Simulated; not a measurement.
MgBi₄O₈: single-point calculation (part 1 of 2)

System: MgBi₄O₈ (P1, 13 atoms in the cell).
Method: DFT, HSE06, plane waves, PAW, no spin polarisation (unnamed code).

The structure derives from a Materials Project entry. The geometry comes from this level: r2SCAN. Figures and captions count atoms from 1; the log counts them from 0 in places.

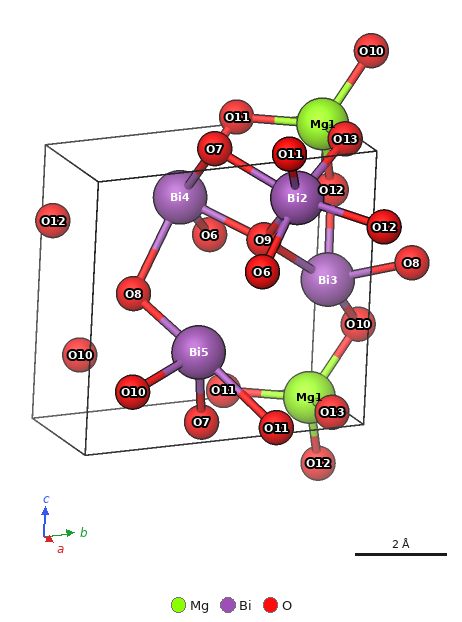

Figure 1. The input geometry (ball-and-stick view of the cell of the calculation, seen slightly off an axis; bonded neighbours outside the cell are drawn too; atoms are numbered from 1 in the order of the input). An atom can appear more than once, as a periodic image.

The input
```yaml
crystal:
  lattice:
    - [5.520397912, 0.0001015013, 0.0022908993]
    - [0.8177683712, 6.1492821231, 0.002391021]
    - [1.3749335079, 0.6281440005, 6.2911578292]
  atoms:
    - { symbol: Mg, position: [0.2474957862, 0.9481174274, 1.0030362485] }
    - { symbol: Bi, position: [0.8624176361, 0.7483735945, 0.8384916369] }
    - { symbol: Bi, position: [0.3824489956, 0.9672793166, 0.4500765471] }
    - { symbol: Bi, position: [0.4068400981, 0.414761784, 0.8163408141] }
    - { symbol: Bi, position: [0.8729478742, 0.4165360891, 0.3124092814] }
    - { symbol: O, position: [0.129891637, 0.5825060469, 0.6235748879] }
    - { symbol: O, position: [0.7132722899, 0.4710096711, 0.0295979042] }
    - { symbol: O, position: [0.5600262665, 0.2330878417, 0.5055203868] }
    - { symbol: O, position: [0.6019325658, 0.6863237961, 0.6571834166] }
    - { symbol: O, position: [0.119780486, 0.136524265, 0.2321884021] }
    - { symbol: O, position: [0.129311461, 0.6598102296, 0.044767128] }
    - { symbol: O, position: [0.1116824742, 0.0174291063, 0.7359170075] }
    - { symbol: O, position: [0.6013034794, 0.9623608214, -0.0049826813] }
kpoints:
  mp_grid: { grid: [4, 2, 2] }
  band_path:
    path:
      - [0.0, 0.0, 0.0]
      - [0.0, 0.0, -0.5]
      - [0.0, -0.5, 0.0]
      - [-0.5, 0.0, 0.0]
      - [-0.5, -0.5, -0.5]
      - [-0.5, -0.5, 0.0]
      - [-0.5, 0.0, -0.5]
      - [0.0, -0.5, -0.5]
      - [-0.083333, 0.0625, 0.145833]
      - [0.041667, 0.395833, 0.489583]
    npoints: 1
hamiltonian:
  xc: hse06
scf:
  occupations: { method: fixed }
  n_extra_bands: 7
output:
  forces: true
  stress: true
  eigenvalues: true
```

Machine: 1 × NVIDIA H100 80GB HBM3, 2 threads of AMD EPYC (Zen 3), 264 GiB of memory available, shared host.

The program's output
```
Warning: output.stress: scf.convergence.dr2_threshold = 1e-7 eV (the SCF's general default) is looser than the 1.3e-9 eV advised for a printed stress (1e-10 eV for each atom of the cell: 13). What an SCF threshold leaves in a stress goes as its square root, and in the free energy as the threshold itself, and one threshold admits the most on a small cell: of the crystals measured, under no hybrid functional and no lock of the moments, on runs that ended without the residual-converged pass, on stresses that held no estimate of that error, the worst erred by over 100 MPa in a component at 1e-7 eV an atom and by under 5 at 1e-10. Set scf.convergence.dr2_threshold to 1.3e-9 eV or tighter. The threshold is an SCF's pass mark: one that does not reach it within its budget of iterations ends unconverged, or closes short of it on a stop that the run arms, and scf.convergence.dr2_threshold's page says what that costs each kind of run
Warning: output.stress: scf.exx.energy_threshold = 1e-6 eV is looser than the 1.3e-7 eV advised for a stress under a hybrid functional (1e-8 eV for each atom of the cell: 13). Every SCF of the exchange loop can meet its threshold on dr2 while the loop round them stops early: no threshold on dr2 bounds what that leaves in the stress. Set scf.exx.energy_threshold to 1.3e-7 eV or tighter. The threshold is the loop's pass mark: a loop that does not reach it within its budget of cycles ends unconverged, and scf.exx.energy_threshold's page has the law
scf.n_extra_bands = 7 over 59 filled bands (N_el = 118.0): the run solves 66 bands
Engine: dft, x86_64-unknown-linux-gnu
Pseudopotentials: kind: paw
Pseudopotential: Mg, paw, valence charge 10, recommended cutoff 420 eV (normal), Mg.paw
Pseudopotential: Bi, paw, valence charge 15, recommended cutoff 420 eV (normal), Bi.paw
Pseudopotential: O, paw, valence charge 6, recommended cutoff 420 eV (normal), O.paw
Functional definition: HSE06
  parameter a = 0.25
  parameter omega = 0.11/bohr
  exchange = pbe_x - a*pbe_x_sr(omega) + a*exact_x_sr(omega)
  correlation = pbe_c
davidson cushion auto → on  (no smearing: the cushion is to keep the highest requested band from converging to the state above it; pin scf.eigensolver.cushion to override)
Crystal: 13 atoms, lattice volume = 213.536 Å³
Basis set: ecut = 420 eV, 4179 PW (Γ), exchange–correlation on 80×90×90 points (8 copies of the dense FFT grid, shifted against one another)
Bands: 66, of which v1, the nominal top of the filled ones, is band 59 counted from 1 (58 counted from 0)
Symmetry: 1 space group operations
Space group: P1 (ITA 1), of the structure as read, at distance tolerance 6.0e-5 Å
k-points: 12 of 16 (time reversal used)
Non-local potential: Mg, projectors of the file, l = 0: 3, l = 1: 2, l = 2: 1
Non-local potential: Bi, projectors of the file, l = 0: 2, l = 1: 2, l = 2: 2, l = 3: 2
Non-local potential: O, projectors of the file, l = 0: 2, l = 1: 2, l = 2: 1
PAW form: soft (Blöchl's): semilocal exchange-correlation on the pseudo side does not see the compensation charge
PAW frozen core: Mg, regenerated for the run's functional, and the local potential with it (the file was generated under x = pbe(κ = 0.804, μ = 0.2195149727645171), c = pbe(β = 0.06672455060314922))
PAW frozen core: Bi, regenerated for the run's functional, and the local potential with it (the file was generated under x = pbe(κ = 0.804, μ = 0.2195149727645171), c = pbe(β = 0.06672455060314922))
PAW frozen core: O, regenerated for the run's functional, and the local potential with it (the file was generated under x = pbe(κ = 0.804, μ = 0.2195149727645171), c = pbe(β = 0.06672455060314922))
PAW one-centre angular grid: Mg, 110 points (default); XC on 96 Gauss nodes
PAW one-centre angular grid: Bi, 590 points (default); XC on 64 Gauss nodes
PAW one-centre angular grid: O, 110 points (default); XC on 96 Gauss nodes
Initial density: superposition of atomic densities (neutral atoms: chi_scale 0, normalization atom), corrected by the library's trained network
Initial wavefunctions: pseudopotential atomic-orbital guess
Functional: x = pbe(κ = 0.804, μ = 0.2195149727645171), c = pbe(β = 0.06672455060314922), warm-up for x = pbe(κ = 0.804, μ = 0.2195149727645171) + 0.25 (exact − pbe) at short range (hse, ω = 0.20786987370883472 Å⁻¹), c = pbe(β = 0.06672455060314922); HSE06 as pw.x's `hse` composes it (authors' and Libxc's form: `xc: wpbeh`)
SCF iter   1: F=—  HF=-56045.810564 eV  |F-HF|=—  |Δ(HF+E_count)|=         —  Δρ=3.27e-3  dr2=1.87e-2  ethr=1.77e-3  ⟨swp⟩=6.4  Hψ=3573  notcnv=0
preconditioner: auto → none  [insulator: Δε(μ)=1.777 eV  Ē_g=16.216 eV  n_scr=54 (ndim 8)  ℏωp=26.7 eV  f_vac=0.112]
SCF iter   2: F=—  HF=-56045.821266 eV  |F-HF|=—  |Δ(HF+E_count)|=   1.07e-2  Δρ=3.75e-3  dr2=2.97e-2  ethr=1.59e-5  ⟨swp⟩=5.2  Hψ=2843  notcnv=0
SCF iter   3: F=—  HF=-56045.817101 eV  |F-HF|=—  |Δ(HF+E_count)|=   4.16e-3  Δρ=1.38e-3  dr2=3.71e-3  ethr=1.59e-5  ⟨swp⟩=3.0  Hψ=2024  notcnv=0
SCF iter   4: F=—  HF=-56045.817067 eV  |F-HF|=—  |Δ(HF+E_count)|=   3.45e-5  Δρ=5.91e-4  dr2=5.31e-4  ethr=3.15e-6  ⟨swp⟩=3.0  Hψ=1902  notcnv=0
SCF iter   5: F=-56045.817089 eV  HF=-56045.817143 eV  |F-HF|=5.42e-5  |Δ(HF+E_count)|=   7.68e-5  Δρ=2.38e-4  dr2=1.06e-4  ethr=4.50e-7  ⟨swp⟩=3.0  Hψ=2049  notcnv=0
SCF 1 stopped early in 5 iterations: F = -56045.817089 eV  dr2 = 1.06e-4
  greatest PAW one-centre occupation: 1.000 electrons in one spin orbital (limit 2), on the Mg atom at site 0 (counted from 0), in its partial waves of l = 0
Initial density: handed on by an earlier stage of this run
Initial wavefunctions: those handed on with the density
Functional: x = pbe(κ = 0.804, μ = 0.2195149727645171) + 0.25 (exact − pbe) at short range (hse, ω = 0.20786987370883472 Å⁻¹), c = pbe(β = 0.06672455060314922); HSE06 as pw.x's `hse` composes it (authors' and Libxc's form: `xc: wpbeh`)
Exchange kernel: α = 0.2500, screened, ω = 0.2079 Å⁻¹, Wigner–Seitz truncation, v(0) = 1011.1505 eV·Å³, q-mesh 4×2×2, nearest image of the exchange supercell L = 12.41 Å, pair-density grid 27×30×32, without the augmentation charges, whose exchange is taken in its separable form by FFT convolution over the k-point mesh (sized by the pseudopotential files, 36×45×45 at the most), smooth part of the exact exchange by density-matrix convolution in up to 3.55 GiB of GPU memory as planned if the GPU has room (build and FFT work areas not counted)
Frozen-core exchange: fock
SCF iter   1: F=—  HF=-56057.952547 eV  |F-HF|=—  |Δ(HF+E_count)|=         —  Δρ=8.67e-3  dr2=1.52e-1  ethr=9.02e-7  ⟨swp⟩=7.6  Hψ=4621  notcnv=0
preconditioner: auto → none  [insulator: Δε(μ)=2.733 eV  Ē_g=18.409 eV  n_scr=54 (ndim 8)  ℏωp=26.7 eV  f_vac=0.114]
SCF iter   2: F=—  HF=-56057.911603 eV  |F-HF|=—  |Δ(HF+E_count)|=   4.09e-2  Δρ=5.81e-3  dr2=3.54e-2  ethr=9.02e-7  ⟨swp⟩=5.0  Hψ=3346  notcnv=0
SCF iter   3: F=—  HF=-56057.960217 eV  |F-HF|=—  |Δ(HF+E_count)|=   4.86e-2  Δρ=2.87e-3  dr2=1.62e-2  ethr=9.02e-7  ⟨swp⟩=4.0  Hψ=3199  notcnv=0
SCF iter   4: F=—  HF=-56057.955577 eV  |F-HF|=—  |Δ(HF+E_count)|=   4.64e-3  Δρ=6.93e-4  dr2=1.29e-3  ethr=9.02e-7  ⟨swp⟩=4.0  Hψ=2671  notcnv=0
SCF iter   5: F=—  HF=-56057.958193 eV  |F-HF|=—  |Δ(HF+E_count)|=   2.62e-3  Δρ=9.42e-4  dr2=1.98e-3  ethr=7.48e-7  ⟨swp⟩=3.7  Hψ=2198  notcnv=0
SCF iter   6: F=—  HF=-56057.957797 eV  |F-HF|=—  |Δ(HF+E_count)|=   3.97e-4  Δρ=4.21e-4  dr2=4.58e-4  ethr=7.48e-7  ⟨swp⟩=4.0  Hψ=2248  notcnv=0
iter 7 solved again at ethr=1.01e-8 eV; its pass at ethr=3.53e-7 eV (dr2=1.19e-5 eV) is discarded
SCF iter   7: F=-56057.957692 eV  HF=-56057.957700 eV  |F-HF|=7.66e-6  |Δ(HF+E_count)|=   9.72e-5  Δρ=9.30e-5  dr2=2.08e-5  ethr=1.01e-8  ⟨swp⟩=3.2  Hψ=3856  notcnv=0
SCF 2 stopped early in 7 iterations: F = -56057.957692 eV  dr2 = 2.08e-5
  Residual-converged pass: ⟨swp⟩=4.0  Hψ=2947  notcnv=0  max |occ|·‖R‖ = 5.1e-6 eV (tolerance 6.7e-6 eV)  dr2=2.06e-5  dr2_onsite=1.41e-6  max |Δocc| = 0.0e0
hybrid outer 1: dexx = +6.317e-2 eV, tail = 2.20e-4 eV
Exchange kernel: α = 0.2500, screened, ω = 0.2079 Å⁻¹, Wigner–Seitz truncation, v(0) = 1011.1505 eV·Å³, q-mesh 4×2×2, nearest image of the exchange supercell L = 12.41 Å, pair-density grid 27×30×32, without the augmentation charges, whose exchange is taken in its separable form by FFT convolution over the k-point mesh (sized by the pseudopotential files, 36×45×45 at the most), smooth part of the exact exchange by density-matrix convolution in up to 3.55 GiB of GPU memory as planned if the GPU has room (build and FFT work areas not counted)
Frozen-core exchange: fock
SCF iter   1: F=—  HF=-56057.956148 eV  |F-HF|=—  |Δ(HF+E_count)|=         —  Δρ=1.27e-4  dr2=3.05e-5  ethr=9.32e-7  ⟨swp⟩=3.0  Hψ=1771  notcnv=0
preconditioner: auto → none  [insulator: Δε(μ)=2.768 eV  Ē_g=18.422 eV  n_scr=54 (ndim 8)  ℏωp=26.7 eV  f_vac=0.122]
SCF iter   2: F=—  HF=-56057.956146 eV  |F-HF|=—  |Δ(HF+E_count)|=   2.17e-6  Δρ=3.18e-5  dr2=1.72e-6  ethr=2.25e-8  ⟨swp⟩=4.0  Hψ=2394  notcnv=0
SCF iter   3: F=—  HF=-56057.956150 eV  |F-HF|=—  |Δ(HF+E_count)|=   3.92e-6  Δρ=3.04e-5  dr2=1.37e-6  ethr=9.42e-10  ⟨swp⟩=5.3  Hψ=2695  notcnv=0  defer=3
SCF iter   4: F=—  HF=-56057.956150 eV  |F-HF|=—  |Δ(HF+E_count)|=   2.61e-7  Δρ=7.76e-6  dr2=8.22e-8  ethr=9.42e-10  ⟨swp⟩=3.0  Hψ=2062  notcnv=0
SCF iter   5: F=—  HF=-56057.956150 eV  |F-HF|=—  |Δ(HF+E_count)|=   1.57e-7  Δρ=7.66e-6  dr2=1.00e-7  ethr=5.15e-11  ⟨swp⟩=6.3  Hψ=2485  notcnv=0  defer=4
SCF iter   6: F=—  HF=-56057.956150 eV  |F-HF|=—  |Δ(HF+E_count)|=   2.12e-8  Δρ=1.58e-6  dr2=5.84e-9  ethr=5.15e-11  ⟨swp⟩=3.2  Hψ=2116  notcnv=0
SCF iter   7: F=-56057.956150 eV  HF=-56057.956150 eV  |F-HF|=2.33e-10  |Δ(HF+E_count)|=  8.59e-10  Δρ=6.26e-7  dr2=1.81e-9  ethr=3.84e-12  ⟨swp⟩=3.0  Hψ=2121  notcnv=0
SCF 3 converged in 7 iterations: F = -56057.956150 eV  dr2 = 1.81e-9
  Residual-converged pass: ⟨swp⟩=3.0  Hψ=2213  notcnv=0  max |occ|·‖R‖ = 9.8e-7 eV (tolerance 1.1e-6 eV)  dr2=1.82e-9  dr2_onsite=5.93e-11  max |Δocc| = 0.0e0
hybrid outer 2: dexx = +4.312e-6 eV, tail = 6.08e-8 eV, Δε = 4.23e-3 eV (about 9.34e-5 eV left of the loop's levels), ΔF = 1.30e-2 eV/Å (tail 1.37e-3)
Exchange kernel: α = 0.2500, screened, ω = 0.2079 Å⁻¹, Wigner–Seitz truncation, v(0) = 1011.1505 eV·Å³, q-mesh 4×2×2, nearest image of the exchange supercell L = 12.41 Å, pair-density grid 27×30×32, without the augmentation charges, whose exchange is taken in its separable form by FFT convolution over the k-point mesh (sized by the pseudopotential files, 36×45×45 at the most), smooth part of the exact exchange by density-matrix convolution in up to 3.55 GiB of GPU memory as planned if the GPU has room (build and FFT work areas not counted)
Frozen-core exchange: fock
SCF iter   1: F=—  HF=-56057.956150 eV  |F-HF|=—  |Δ(HF+E_count)|=         —  Δρ=2.95e-6  dr2=8.83e-9  ethr=2.58e-10  ⟨swp⟩=5.3  Hψ=1951  notcnv=0
preconditioner: auto → none  [insulator: Δε(μ)=2.767 eV  Ē_g=18.422 eV  n_scr=54 (ndim 8)  ℏωp=26.7 eV  f_vac=0.122]
SCF iter   2: F=-56057.956150 eV  HF=-56057.956150 eV  |F-HF|=2.40e-10  |Δ(HF+E_count)|=   1.75e-9  Δρ=6.18e-7  dr2=7.92e-10  ethr=7.02e-12  ⟨swp⟩=3.4  Hψ=2419  notcnv=0
SCF 4 converged in 2 iterations: F = -56057.956150 eV  dr2 = 7.92e-10
  Residual-converged pass: ⟨swp⟩=3.0  Hψ=1929  notcnv=0  max |occ|·‖R‖ = 1.3e-6 eV (tolerance 1.6e-6 eV)  dr2=7.89e-10  dr2_onsite=6.50e-11  max |Δocc| = 0.0e0
```

Timing: the HSE06 single point behind this (13 atoms in its input) took 46 s on one NVIDIA H100 GPU, with 2 threads of AMD EPYC 7R13 (Zen 3). The machine was shared, and the unnamed code was a development build.
